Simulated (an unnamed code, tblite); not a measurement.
# The cluster Cr₂O: spin-state energies by level

Is the singlet the ground state of the cluster Cr₂O? Other spin states are computed and compared level by level.

Method: as each input shows; program: unnamed code, Gaussian basis.

The runs, in order: triplet, relaxed (GFN1-xTB, GFN2-xTB, PBE0-D4/def2-TZVP, PBE-D4/def2-TZVP, r2SCAN-D4/def2-TZVP, CAM-B3LYP-D4/def2-TZVP, B97M-V/def2-TZVP, PBE-QIDH/def2-TZVP, ωB97X-V/def2-TZVP, LC-ωPBE/def2-TZVP, PBE+5HF/def2-TZVP, PBE+10HF/def2-TZVP, PBE+15HF/def2-TZVP, PBE+35HF/def2-TZVP, PBE+50HF/def2-TZVP, RPA/def2-TZVP); quintet, relaxed (GFN1-xTB, GFN2-xTB, PBE0-D4/def2-TZVP, PBE-D4/def2-TZVP, r2SCAN-D4/def2-TZVP, CAM-B3LYP-D4/def2-TZVP, B97M-V/def2-TZVP, PBE-QIDH/def2-TZVP, ωB97X-V/def2-TZVP, LC-ωPBE/def2-TZVP, PBE+5HF/def2-TZVP, PBE+10HF/def2-TZVP, PBE+15HF/def2-TZVP, PBE+35HF/def2-TZVP, PBE+50HF/def2-TZVP, RPA/def2-TZVP); broken-symmetry singlet, at the geometry of the singlet (PBE0-D4/def2-TZVP, PBE-D4/def2-TZVP, r2SCAN-D4/def2-TZVP); the singlet's energies come from earlier runs.

**1. The geometry**

The geometry is that of the singlet, from an earlier relaxation (PBE-D4/def2-TZVP). At that level it is the lowest of the isomers that a small search found.

3 atoms, charge 0, spin multiplicity 1.

Atoms are counted from 1 here; the program's logs count them from 0.

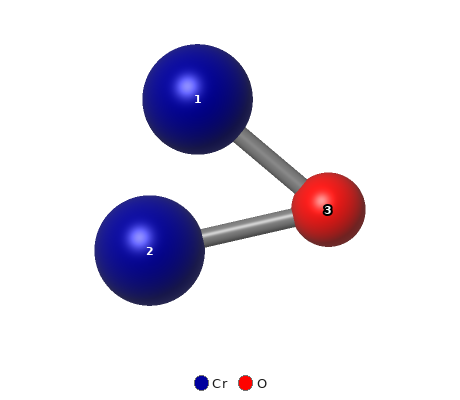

The structure; chromium blue, oxygen red; atoms are numbered from 1 in the order of the file.

No spin-orbit coupling is included.

**2. Relaxing the triplet**

in.yaml

```yaml
crystal:
  periodic: [false, false, false]
  atoms:
    - {symbol: Cr, position_ang: [0.302541, -0.914231, 0.022482]}
    - {symbol: Cr, position_ang: [0.786932, 0.683637, -0.005642]}
    - {symbol: O, position_ang: [-1.089483, 0.230594, -0.016830]}
basis:
  gaussian: {orbitals: def2-TZVP}
magnetization: {spin_polarized: true, initial_magnetization: 2}
hamiltonian: {xc: pbe, dispersion: d4}
scf: {lower_state_search: "off"}
output: {orbitals: {seedname: orbitals}}
relax: {f_tol: 0.02, max_steps: 100}
```

The run is started by

```
dft run in.yaml --threads 4 --pin off --events-out ev --progress --plain --max-ram 3916MiB
```

Log, shortened:

```text
Functional definition: PBE
  name "PBE"
  cite "Perdew, Burke & Ernzerhof, Phys. Rev. Lett. 77, 3865 (1996) doi:10.1103/PhysRevLett.77.3865"
  parent pbe
[...]
1009 factors; their error is unknown
[...]
mean field -58875.39792132 eV, -2163.6309664304 hartree, gradient 7.1e-6 eV, S^2 2.004847; 0 other end points of the search recorded, 0 dependent functions left out
[...]
reference -58875.39796122 eV, -2163.6309678968 hartree; 29, 27 occupied and 92, 94 virtual orbitals, 1009 factors
relax step   1: F+E_penalty+E_count = -58875.48146243 eV  Δ(F+E_penalty+E_count) = +0.000e0 eV  max|allowed force component| = 3.605e0 eV/Å  Δτ_max = 0.0000 Å  (35 SCF iters, accepted)
[...]
relax step   7: F+E_penalty+E_count = -58875.73742584 eV  Δ(F+E_penalty+E_count) = -3.992e-7 eV  max|allowed force component| = 4.832e-4 eV/Å  Δτ_max = 0.0001 Å  (22 SCF iters, accepted)
Total energy: -58875.73746571 eV, -2163.6434444566 hartree
Atom 0 at     0.294614    -0.982626     0.023827 Å, force    -0.000459     0.000044    -0.000006 eV/Å
Atom 1 at     0.728412     0.723800    -0.007128 Å, force    -0.000024     0.000286    -0.000006 eV/Å
Atom 2 at    -1.023037     0.258825    -0.016689 Å, force     0.000483    -0.000330     0.000012 eV/Å
Dipole moment:     0.623564    -0.153933     0.010094 e Å
Checks for a lower state left out: stability, starts, cluster_reference, orbital_swaps, neighbouring_geometries, increment
```

Run time: 10 s. Hardware: 4 threads of Arm Neoverse V2, shared host.

Step by step:

```
step  energy from step 1 (eV)  largest force component (eV/Å)
   1                   0.0000                          3.6054
   2                  -0.1958                          1.2626
   3                  -0.2532                          0.3870
   4                  -0.2559                          0.0679
   5                  -0.2560                          0.0068
   6                  -0.2560                          0.0036
   7                  -0.2560                          0.0005
```

The force was under the threshold of 0.02 eV/Å already at step 5, but the program went on to step 7.

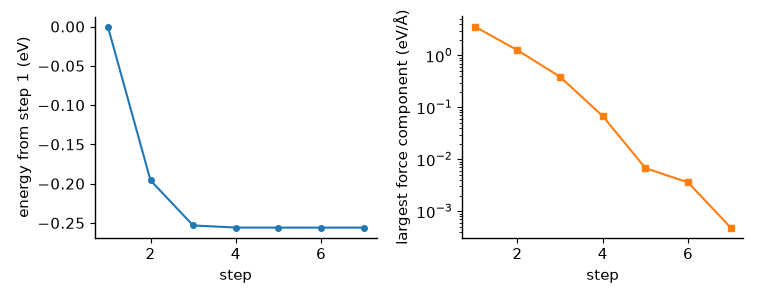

Energy and force, step by step.

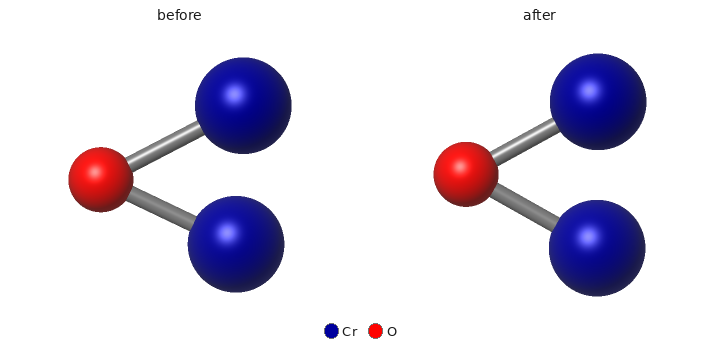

The geometry before (left) and after (right).

Close pairs (by a distance rule), those that changed most:

```
   bond  before (Å)  after (Å)  change (Å)
 Cr2–O3       1.930      1.812      -0.118
Cr1–Cr2       1.670      1.761      +0.091
 Cr1–O3       1.803      1.811      +0.008
```

**3. Triplet, GFN1-xTB**

Tight binding, by tblite at 300 K electronic temperature and without a spin-polarisation term:

```python
tblite.interface.Calculator('GFN1-xTB', numbers, positions, charge=0, uhf=2).singlepoint()
```

Energy -218.6635 eV.

**4. Triplet, GFN2-xTB**

Tight binding, by tblite at 300 K electronic temperature and without a spin-polarisation term:

```python
tblite.interface.Calculator('GFN2-xTB', numbers, positions, charge=0, uhf=2).singlepoint()
```

Energy -208.1696 eV.

**5. Triplet, PBE0-D4/def2-TZVP**

start.molden holds the orbitals of an earlier run on this state, given as this run's starting guess.

in.yaml

```yaml
crystal:
  periodic: [false, false, false]
  atoms:
    - {symbol: Cr, position_ang: [0.294614, -0.982626, 0.023827]}
    - {symbol: Cr, position_ang: [0.728412, 0.723800, -0.007128]}
    - {symbol: O, position_ang: [-1.023037, 0.258825, -0.016689]}
basis:
  gaussian: {orbitals: def2-TZVP, initial_orbitals: start.molden}
magnetization: {spin_polarized: true, initial_magnetization: 2}
hamiltonian: {xc: pbe0, dispersion: d4}
output: {orbitals: {seedname: orbitals}}
```

The command is unchanged.

Log, shortened:

```text
Functional definition: PBE0
  name "PBE0"
  cite "Adamo & Barone, J. Chem. Phys. 110, 6158 (1999) doi:10.1063/1.478522"
  cite "Perdew, Burke & Ernzerhof, Phys. Rev. Lett. 77, 3865 (1996) doi:10.1103/PhysRevLett.77.3865"
  parent pbe
[...]
1129 factors; their error is unknown
[...]
mean field -58873.83040418 eV, -2163.5733612380 hartree, gradient 1.1e-5 eV, S^2 3.565800; 12 other end points of the search recorded, 0 dependent functions left out
reference -58873.83043695 eV, -2163.5733624423 hartree; 29, 27 occupied and 92, 94 virtual orbitals, 1129 factors
Total energy: -58873.90025246 eV, -2163.5759281151 hartree
```

Run time: 28 s. Hardware: 4 threads of Arm Neoverse V2, shared host.

HOMO -5.35 eV, LUMO -1.81 eV (over both spins); ⟨S²⟩ 3.566 (pure: 2.00); the next solution that the search met lies 0.394 eV higher. Doubts: spin contamination.

**6. Triplet, PBE-D4/def2-TZVP**

Edit in.yaml of step 5 so:

```diff
@@ -9,3 +9,4 @@
 magnetization: {spin_polarized: true, initial_magnetization: 2}
-hamiltonian: {xc: pbe0, dispersion: d4}
+hamiltonian: {xc: pbe, dispersion: d4}
+scf: {omitted_lower_state_checks: [starts]}
 output: {orbitals: {seedname: orbitals}}
```

The command is unchanged.

Log, shortened:

```text
Functional definition: PBE
  name "PBE"
  cite "Perdew, Burke & Ernzerhof, Phys. Rev. Lett. 77, 3865 (1996) doi:10.1103/PhysRevLett.77.3865"
  parent pbe
[...]
1009 factors; their error is unknown
[...]
mean field -58875.65351748 eV, -2163.6403594162 hartree, gradient 6.4e-6 eV, S^2 2.038163; 0 other end points of the search recorded, 0 dependent functions left out
reference -58875.65355755 eV, -2163.6403608887 hartree; 29, 27 occupied and 92, 94 virtual orbitals, 1009 factors
Total energy: -58875.73745479 eV, -2163.6434440554 hartree
Checks for a lower state left out: starts
```

Wall time 4.6 s (4 threads of Arm Neoverse V2, shared host).

From the report: HOMO -3.90 eV, LUMO -2.85 eV (over both spins); ⟨S²⟩ 2.038 (pure: 2.00).

**7. Triplet, r2SCAN-D4/def2-TZVP**

Edit in.yaml of step 6 so:

```diff
@@ -9,3 +9,3 @@
 magnetization: {spin_polarized: true, initial_magnetization: 2}
-hamiltonian: {xc: pbe, dispersion: d4}
+hamiltonian: {xc: r2scan, dispersion: d4}
 scf: {omitted_lower_state_checks: [starts]}
```

Same command.

Log, shortened:

```text
Functional definition: r2SCAN
  name "r2SCAN"
  cite "Furness, Kaplan, Ning, Perdew & Sun, J. Phys. Chem. Lett. 11, 8208 (2020) doi:10.1021/acs.jpclett.0c02405"
  cite "Furness, Kaplan, Ning, Perdew & Sun, J. Phys. Chem. Lett. 11, 9248 (2020) doi:10.1021/acs.jpclett.0c03077"
  parent r2scan
[...]
1009 factors; their error is unknown
[...]
mean field -58886.67771209 eV, -2164.0454910954 hartree, gradient 3.5e-6 eV, S^2 2.931718; 0 other end points of the search recorded, 0 dependent functions left out
reference -58886.67773836 eV, -2164.0454920610 hartree; 29, 27 occupied and 92, 94 virtual orbitals, 1009 factors
Total energy: -58886.69305627 eV, -2164.0460549837 hartree
Checks for a lower state left out: starts
```

It took 11 s on 4 threads of Arm Neoverse V2, shared host.

Report: HOMO -3.98 eV, LUMO -2.62 eV (over both spins); ⟨S²⟩ 2.932 (pure: 2.00). Doubts: spin contamination.

**8. Triplet, CAM-B3LYP-D4/def2-TZVP**

Edit in.yaml of step 7 so:

```diff
@@ -9,3 +9,3 @@
 magnetization: {spin_polarized: true, initial_magnetization: 2}
-hamiltonian: {xc: r2scan, dispersion: d4}
+hamiltonian: {xc: {name: CAM-B3LYP}, dispersion: d4}
 scf: {omitted_lower_state_checks: [starts]}
```

Same command.

Log, shortened:

```text
Functional definition: CAM-B3LYP
  name "CAM-B3LYP"
  cite "Yanai, Tew & Handy, Chem. Phys. Lett. 393, 51 (2004) doi:10.1016/j.cplett.2004.06.011"
  cite "Iikura, Tsuneda, Yanai & Hirao, J. Chem. Phys. 115, 3540 (2001) doi:10.1063/1.1383587"
  cite "Becke, Phys. Rev. A 38, 3098 (1988) doi:10.1103/PhysRevA.38.3098"
  cite "Lee, Yang & Parr, Phys. Rev. B 37, 785 (1988) doi:10.1103/PhysRevB.37.785"
[...]
1123 factors; their error is unknown
229 factors; integrals over basis functions are off by at most 3.0e-5 eV
[...]
mean field -58889.32470982 eV, -2164.1427664681 hartree, gradient 9.2e-6 eV, S^2 3.582018; 0 other end points of the search recorded, 0 dependent functions left out
reference -58889.32480712 eV, -2164.1427700435 hartree; 29, 27 occupied and 92, 94 virtual orbitals, 1123 factors
Total energy: -58889.39787533 eV, -2164.1454552508 hartree
Checks for a lower state left out: starts
```

Run time: 7 s. Hardware: 4 threads of Arm Neoverse V2, shared host; peak memory 0.57 GiB.

From the report: HOMO -6.56 eV, LUMO -1.00 eV (over both spins); ⟨S²⟩ 3.582 (pure: 2.00). Doubts: spin contamination.

**9. Triplet, B97M-V/def2-TZVP**

Edit in.yaml of step 8 so:

```diff
@@ -9,3 +9,3 @@
 magnetization: {spin_polarized: true, initial_magnetization: 2}
-hamiltonian: {xc: {name: CAM-B3LYP}, dispersion: d4}
+hamiltonian: {xc: {name: B97M-V}}
 scf: {omitted_lower_state_checks: [starts]}
```

Launched as before.

Log, shortened:

```text
Functional definition: B97M-V
  name "B97M-V"
  cite "Mardirossian & Head-Gordon, J. Chem. Phys. 142, 074111 (2015) doi:10.1063/1.4907719"
  cite "Becke, J. Chem. Phys. 107, 8554 (1997) doi:10.1063/1.475007"
  cite "Vydrov & Van Voorhis, J. Chem. Phys. 133, 244103 (2010) doi:10.1063/1.3521275"
  # Of w^i u^j: cxij and so on, Table III.
[...]
  gx(w, u) = cx00 + cx01*u + cx02*u^2 + (cx10 + cx11*u)*w
[...]
      + integral(e_c_pw_mod_opposite_spin*gos(b97_w_opposite, b97_u_opposite)) + vv10(b, c)
[...]
1009 factors; their error is unknown
[...]
mean field -58874.04847842 eV, -2163.5813753187 hartree, gradient 8.6e-6 eV, S^2 2.950664; 0 other end points of the search recorded, 0 dependent functions left out
reference -58874.04853860 eV, -2163.5813775302 hartree; 29, 27 occupied and 92, 94 virtual orbitals, 1009 factors
Total energy: -58874.04853860 eV, -2163.5813775302 hartree
Checks for a lower state left out: starts
```

Wall time 20 s (4 threads of Arm Neoverse V2, shared host).

HOMO -4.07 eV, LUMO -2.83 eV (over both spins); ⟨S²⟩ 2.951 (pure: 2.00). Doubts: spin contamination.

**10. Triplet, PBE-QIDH/def2-TZVP**

Edit in.yaml of step 9 so:

```diff
@@ -9,4 +9,3 @@
 magnetization: {spin_polarized: true, initial_magnetization: 2}
-hamiltonian: {xc: {name: B97M-V}}
+hamiltonian: {xc: {name: PBE-QIDH}}
 scf: {omitted_lower_state_checks: [starts]}
-output: {orbitals: {seedname: orbitals}}
```

Same command.

Log, shortened:

```text
Functional definition: PBE-QIDH
  name "PBE-QIDH"
  cite "Brémond, Sancho-García, Pérez-Jiménez & Adamo, J. Chem. Phys. 141, 031101 (2014) doi:10.1063/1.4890314"
  cite "Perdew, Burke & Ernzerhof, Phys. Rev. Lett. 77, 3865 (1996) doi:10.1103/PhysRevLett.77.3865"
[...]
1054 factors; integrals over basis functions are off by at most 6.3e-4 eV
[...]
mean field -58852.64435637 eV, -2162.7947883416 hartree, gradient 2.1e-6 eV, S^2 4.683171; 0 other end points of the search recorded, 0 dependent functions left out
11 core orbitals not correlated: weight in the atoms' cores, before any rotation towards them, 1.000 or more for the frozen orbitals, at most 0.000 for the correlated occupied ones
reference -58852.64436978 eV, -2162.7947888343 hartree; 18, 16 occupied and 92, 94 virtual orbitals, 1054 factors
second order -34.48801787 eV of doubles, -0.00000000 eV of singles
Total energy: -58864.14037574 eV, -2163.2172592609 hartree
Checks for a lower state left out: starts
```

It took 6 s on 4 threads of Arm Neoverse V2, shared host.

⟨S²⟩ 4.683 (pure: 2.00). Doubts: spin contamination.

**11. Triplet, ωB97X-V/def2-TZVP**

Edit in.yaml of step 10 so:

```diff
@@ -9,3 +9,4 @@
 magnetization: {spin_polarized: true, initial_magnetization: 2}
-hamiltonian: {xc: {name: PBE-QIDH}}
+hamiltonian: {xc: {name: wB97X-V}}
 scf: {omitted_lower_state_checks: [starts]}
+output: {orbitals: {seedname: orbitals}}
```

The command is unchanged.

Log, shortened:

```text
Functional definition: wB97X-V
  name "wB97X-V"
  cite "Mardirossian & Head-Gordon, Phys. Chem. Chem. Phys. 16, 9904 (2014) doi:10.1039/C3CP54374A"
  cite "Becke, J. Chem. Phys. 107, 8554 (1997) doi:10.1063/1.475007"
  cite "Vydrov & Van Voorhis, J. Chem. Phys. 133, 244103 (2010) doi:10.1063/1.3521275"
[...]
      + integral(e_c_pw_opposite_spin*poly(b97_u_opposite, cos0, cos1)) + vv10(b, c)
[...]
1093 factors; their error is unknown
215 factors; integrals over basis functions are off by at most 2.9e-5 eV
[...]
mean field -58878.55289912 eV, -2163.7469097262 hartree, gradient 7.7e-6 eV, S^2 3.577131; 0 other end points of the search recorded, 0 dependent functions left out
reference -58878.55289820 eV, -2163.7469096924 hartree; 29, 27 occupied and 92, 94 virtual orbitals, 1093 factors
Total energy: -58878.55289820 eV, -2163.7469096924 hartree
Checks for a lower state left out: starts
```

Run time: 22 s. Hardware: 4 threads of Arm Neoverse V2, shared host; peak memory 0.69 GiB.

HOMO -7.31 eV, LUMO -0.11 eV (over both spins); ⟨S²⟩ 3.577 (pure: 2.00). Doubts: spin contamination.

**12. Triplet, LC-ωPBE/def2-TZVP**

Edit in.yaml of step 11 so:

```diff
@@ -9,3 +9,3 @@
 magnetization: {spin_polarized: true, initial_magnetization: 2}
-hamiltonian: {xc: {name: wB97X-V}}
+hamiltonian: {xc: {name: LC-wPBE}}
 scf: {omitted_lower_state_checks: [starts]}
```

Launched as before.

Log, shortened:

```text
Functional definition: LC-wPBE
  name "LC-wPBE"
  cite "Vydrov & Scuseria, J. Chem. Phys. 125, 234109 (2006) doi:10.1063/1.2409292"
  cite "Heyd & Scuseria, J. Chem. Phys. 120, 7274 (2004) doi:10.1063/1.1668634"
  cite "Ernzerhof & Perdew, J. Chem. Phys. 109, 3313 (1998) doi:10.1063/1.476928"
  cite "Perdew, Burke & Ernzerhof, Phys. Rev. Lett. 77, 3865 (1996) doi:10.1103/PhysRevLett.77.3865"
  parent pbe
[...]
1009 factors; their error is unknown
280 factors; integrals over basis functions are off by at most 3.1e-5 eV
[...]
mean field -58875.52590083 eV, -2163.6356695908 hartree, gradient 8.0e-6 eV, S^2 3.763445; 0 other end points of the search recorded, 0 dependent functions left out
reference -58875.52590084 eV, -2163.6356695911 hartree; 29, 27 occupied and 92, 94 virtual orbitals, 1009 factors
Total energy: -58875.52590084 eV, -2163.6356695911 hartree
Checks for a lower state left out: starts
```

Wall time 6.5 s (4 threads of Arm Neoverse V2, shared host).

Report: HOMO -7.64 eV, LUMO 0.16 eV (over both spins); ⟨S²⟩ 3.763 (pure: 2.00). Doubts: spin contamination.

**13. Triplet, PBE+5HF/def2-TZVP**

Edit in.yaml of step 12 so:

```diff
@@ -9,3 +9,3 @@
 magnetization: {spin_polarized: true, initial_magnetization: 2}
-hamiltonian: {xc: {name: LC-wPBE}}
+hamiltonian: {xc: {text: "exchange = 0.95*pbe_x + 0.05*exact_x\ncorrelation = pbe_c"}}
 scf: {omitted_lower_state_checks: [starts]}
```

Same command.

Log, shortened:

```text
Functional definition: unnamed
[...]
1009 factors; their error is unknown
[...]
mean field -58875.13303886 eV, -2163.6212321797 hartree, gradient 1.0e-5 eV, S^2 2.434676; 0 other end points of the search recorded, 0 dependent functions left out
reference -58875.13307825 eV, -2163.6212336272 hartree; 29, 27 occupied and 92, 94 virtual orbitals, 1009 factors
Total energy: -58875.13307825 eV, -2163.6212336272 hartree
Checks for a lower state left out: starts
```

It took 3 s on 4 threads of Arm Neoverse V2, shared host.

HOMO -4.14 eV, LUMO -2.57 eV (over both spins); ⟨S²⟩ 2.435 (pure: 2.00). Doubts: spin contamination.

**14. Triplet, PBE+10HF/def2-TZVP**

Edit in.yaml of step 13 so:

```diff
@@ -9,3 +9,3 @@
 magnetization: {spin_polarized: true, initial_magnetization: 2}
-hamiltonian: {xc: {text: "exchange = 0.95*pbe_x + 0.05*exact_x\ncorrelation = pbe_c"}}
+hamiltonian: {xc: {text: "exchange = 0.90*pbe_x + 0.10*exact_x\ncorrelation = pbe_c"}}
 scf: {omitted_lower_state_checks: [starts]}
```

The command is unchanged.

Log, shortened:

```text
Functional definition: unnamed
[...]
1033 factors; their error is unknown
[...]
mean field -58874.69618665 eV, -2163.6051781570 hartree, gradient 1.6e-5 eV, S^2 2.756411; 0 other end points of the search recorded, 0 dependent functions left out
reference -58874.69622471 eV, -2163.6051795556 hartree; 29, 27 occupied and 92, 94 virtual orbitals, 1033 factors
Total energy: -58874.69622471 eV, -2163.6051795556 hartree
Checks for a lower state left out: starts
```

Run time: 5.5 s. Hardware: 4 threads of Arm Neoverse V2, shared host.

HOMO -4.43 eV, LUMO -2.37 eV (over both spins); ⟨S²⟩ 2.756 (pure: 2.00). Doubts: spin contamination.

**15. Triplet, PBE+15HF/def2-TZVP**

Edit in.yaml of step 14 so:

```diff
@@ -9,3 +9,3 @@
 magnetization: {spin_polarized: true, initial_magnetization: 2}
-hamiltonian: {xc: {text: "exchange = 0.90*pbe_x + 0.10*exact_x\ncorrelation = pbe_c"}}
+hamiltonian: {xc: {text: "exchange = 0.85*pbe_x + 0.15*exact_x\ncorrelation = pbe_c"}}
 scf: {omitted_lower_state_checks: [starts]}
```

Launched as before.

Log, shortened:

```text
Functional definition: unnamed
[...]
1069 factors; their error is unknown
[...]
mean field -58874.33646106 eV, -2163.5919584856 hartree, gradient 8.0e-6 eV, S^2 3.051245; 0 other end points of the search recorded, 0 dependent functions left out
reference -58874.33649751 eV, -2163.5919598250 hartree; 29, 27 occupied and 92, 94 virtual orbitals, 1069 factors
Total energy: -58874.33649751 eV, -2163.5919598250 hartree
Checks for a lower state left out: starts
```

It took 5.5 s on 4 threads of Arm Neoverse V2, shared host.

Report: HOMO -4.73 eV, LUMO -2.19 eV (over both spins); ⟨S²⟩ 3.051 (pure: 2.00). Doubts: spin contamination.

**16. Triplet, PBE+35HF/def2-TZVP**

Edit in.yaml of step 15 so:

```diff
@@ -9,3 +9,3 @@
 magnetization: {spin_polarized: true, initial_magnetization: 2}
-hamiltonian: {xc: {text: "exchange = 0.85*pbe_x + 0.15*exact_x\ncorrelation = pbe_c"}}
+hamiltonian: {xc: {text: "exchange = 0.65*pbe_x + 0.35*exact_x\ncorrelation = pbe_c"}}
 scf: {omitted_lower_state_checks: [starts]}
```

The command is unchanged.

Log, shortened:

```text
Functional definition: unnamed
[...]
1176 factors; their error is unknown
[...]
mean field -58873.56719252 eV, -2163.5636883880 hartree, gradient 9.5e-6 eV, S^2 3.955952; 0 other end points of the search recorded, 0 dependent functions left out
reference -58873.56722125 eV, -2163.5636894439 hartree; 29, 27 occupied and 92, 94 virtual orbitals, 1176 factors
Total energy: -58873.56722125 eV, -2163.5636894439 hartree
Checks for a lower state left out: starts
```

Wall time 6.5 s (4 threads of Arm Neoverse V2, shared host); peak memory 0.59 GiB.

Report: HOMO -5.77 eV, LUMO -1.42 eV (over both spins); ⟨S²⟩ 3.956 (pure: 2.00). Doubts: spin contamination.

**17. Triplet, PBE+50HF/def2-TZVP**

Edit in.yaml of step 16 so:

```diff
@@ -9,3 +9,3 @@
 magnetization: {spin_polarized: true, initial_magnetization: 2}
-hamiltonian: {xc: {text: "exchange = 0.65*pbe_x + 0.35*exact_x\ncorrelation = pbe_c"}}
+hamiltonian: {xc: {text: "exchange = 0.50*pbe_x + 0.50*exact_x\ncorrelation = pbe_c"}}
 scf: {omitted_lower_state_checks: [starts]}
```

Same command.

Log, shortened:

```text
Functional definition: unnamed
[...]
1054 factors; integrals over basis functions are off by at most 6.3e-4 eV
[...]
mean field -58873.52070149 eV, -2163.5619798743 hartree, gradient 6.9e-6 eV, S^2 4.345736; 0 other end points of the search recorded, 0 dependent functions left out
reference -58873.52072380 eV, -2163.5619806939 hartree; 29, 27 occupied and 92, 94 virtual orbitals, 1054 factors
Total energy: -58873.52072380 eV, -2163.5619806939 hartree
Checks for a lower state left out: starts
```

Run time: 5.5 s. Hardware: 4 threads of Arm Neoverse V2, shared host.

From the report: HOMO -6.25 eV, LUMO -0.90 eV (over both spins); ⟨S²⟩ 4.346 (pure: 2.00). Doubts: spin contamination.

**18. Triplet, RPA/def2-TZVP**

Edit in.yaml of step 17 so:

```diff
@@ -9,4 +9,4 @@
 magnetization: {spin_polarized: true, initial_magnetization: 2}
-hamiltonian: {xc: {text: "exchange = 0.50*pbe_x + 0.50*exact_x\ncorrelation = pbe_c"}}
+hamiltonian: {xc: pbe}
+correlation: {method: rpa}
 scf: {omitted_lower_state_checks: [starts]}
-output: {orbitals: {seedname: orbitals}}
```

Same command.

Log, shortened:

```text
Functional definition: PBE
  name "PBE"
  cite "Perdew, Burke & Ernzerhof, Phys. Rev. Lett. 77, 3865 (1996) doi:10.1103/PhysRevLett.77.3865"
  parent pbe
[...]
1054 factors; integrals over basis functions are off by at most 6.3e-4 eV
[...]
mean field -58875.65350498 eV, -2163.6403589567 hartree, gradient 2.6e-6 eV, S^2 2.038149; 0 other end points of the search recorded, 0 dependent functions left out
11 core orbitals not correlated: weight in the atoms' cores, before any rotation towards them, 1.000 or more for the frozen orbitals, at most 0.000 for the correlated occupied ones
reference -58800.02642002 eV, -2160.8611148465 hartree; 18, 16 occupied and 92, 94 virtual orbitals, 1054 factors
Total energy: -58853.91834050 eV, -2162.8416063948 hartree
Checks for a lower state left out: starts
```

Run time: 4.1 s. Hardware: 4 threads of Arm Neoverse V2, shared host.

⟨S²⟩ 2.038 (pure: 2.00).

(Part 1 of 3 ends here.)
